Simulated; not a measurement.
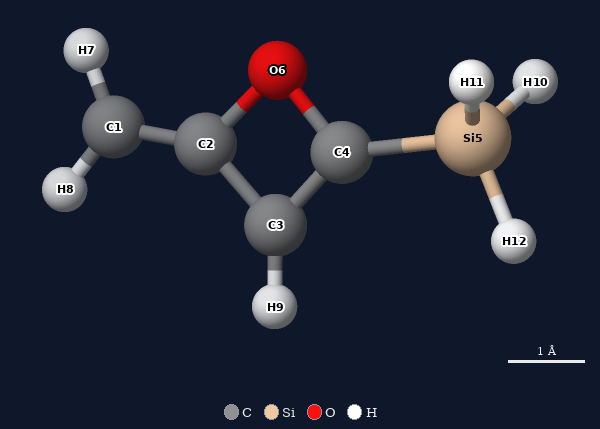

Figure 1. The structure (ball-and-stick view, seen at a tilt; atoms are numbered from 1 in the order of the input).

Single-point calculation, with input and output: C4H6OSi

C4H6OSi, computed with RKS PBE0-D4/def2-TZVPP.

The geometry comes from this level: PBE0-D4/def2-TZVP.

**Log**
```
Functional definition: PBE0
  name "PBE0"
  cite "Adamo & Barone, J. Chem. Phys. 110, 6158 (1999) doi:10.1063/1.478522"
  cite "Perdew, Burke & Ernzerhof, Phys. Rev. Lett. 77, 3865 (1996) doi:10.1103/PhysRevLett.77.3865"
  parent pbe
  parameter a = 0.25
  parameter kappa = 0.804
  parameter beta = 0.06672455060314922
  exchange = (1 - a)*pbe_x(kappa = kappa, mu = beta*pi^2/3) + a*exact_x
  correlation = pbe_c(beta = beta)
1516 factors; their error is unknown
mean field evaluation 1: about -14152.8990 eV, gradient 5.4e1 eV
mean field evaluation 2: about -14151.3655 eV, gradient 5.8e1 eV
mean field evaluation 4: about -14159.5601 eV, gradient 5.4e0 eV
mean field evaluation 8: about -14159.6420 eV, gradient 5.7e-1 eV
mean field evaluation 16: about -14159.6424 eV, gradient 5.7e-5 eV
mean field -14159.64236849 eV, -520.3572592918 hartree, gradient 5.7e-5 eV, S^2 0.000000; 0 other end points of the search recorded, 0 dependent functions left out
reference -14159.64240400 eV, -520.3572605965 hartree; 26, 26 occupied and 255, 255 virtual orbitals, 1516 factors
Total energy: -14159.86666731 eV, -520.3655021213 hartree
```

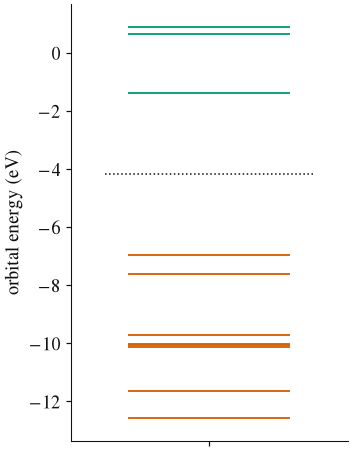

Figure 2. Orbital energies near the frontier; the dotted line parts filled from empty levels, and levels within 0.02 eV of each other stand side by side. Highest filled −6.95 eV, lowest empty −1.39 eV, 5.56 eV apart.

This output came from the following input.

**Input**
```yaml
crystal:
  periodic: [false, false, false]
  atoms:
    - {symbol: C, position_ang: [-1.972235, -0.888778, 1.596738]}
    - {symbol: C, position_ang: [-0.954838, -0.491561, 0.857267]}
    - {symbol: C, position_ang: [0.495695, -0.596398, 0.735342]}
    - {symbol: C, position_ang: [0.384492, 0.198093, -0.347915]}
    - {symbol: Si, position_ang: [1.447995, 0.994231, -1.651641]}
    - {symbol: O, position_ang: [-1.022208, 0.338526, -0.282987]}
    - {symbol: H, position_ang: [-2.981710, -0.581713, 1.356450]}
    - {symbol: H, position_ang: [-1.802440, -1.527430, 2.452489]}
    - {symbol: H, position_ang: [1.290637, -1.086445, 1.269609]}
    - {symbol: H, position_ang: [1.048694, 0.508134, -2.996047]}
    - {symbol: H, position_ang: [1.293361, 2.469442, -1.598242]}
    - {symbol: H, position_ang: [2.849556, 0.608899, -1.357164]}
basis:
  gaussian: {orbitals: def2-TZVPP}
hamiltonian: {xc: pbe0, dispersion: d4}
output: {orbitals: {seedname: orbitals}}
```

Command:
```bash
dft run in.yaml --threads 4 --pin off --events-out ev --progress --plain --max-ram 10444MiB
```

**Results in brief**

| quantity | value |
| --- | --- |
| outcome | converged |
| total energy | −14159.8667 eV |
| mean-field energy | −14159.6424 eV |
| dispersion energy | −0.2243 eV |
| SCF solution under orbital rotations | stable |
| HOMO | −6.95 eV |
| LUMO | −1.39 eV |
| hardware | 4 threads of Arm Neoverse V1, 23 GiB of memory available, shared host |
| wall time | 3.9 s (CPU time 15 s) |
| peak memory | 0.73 GiB |
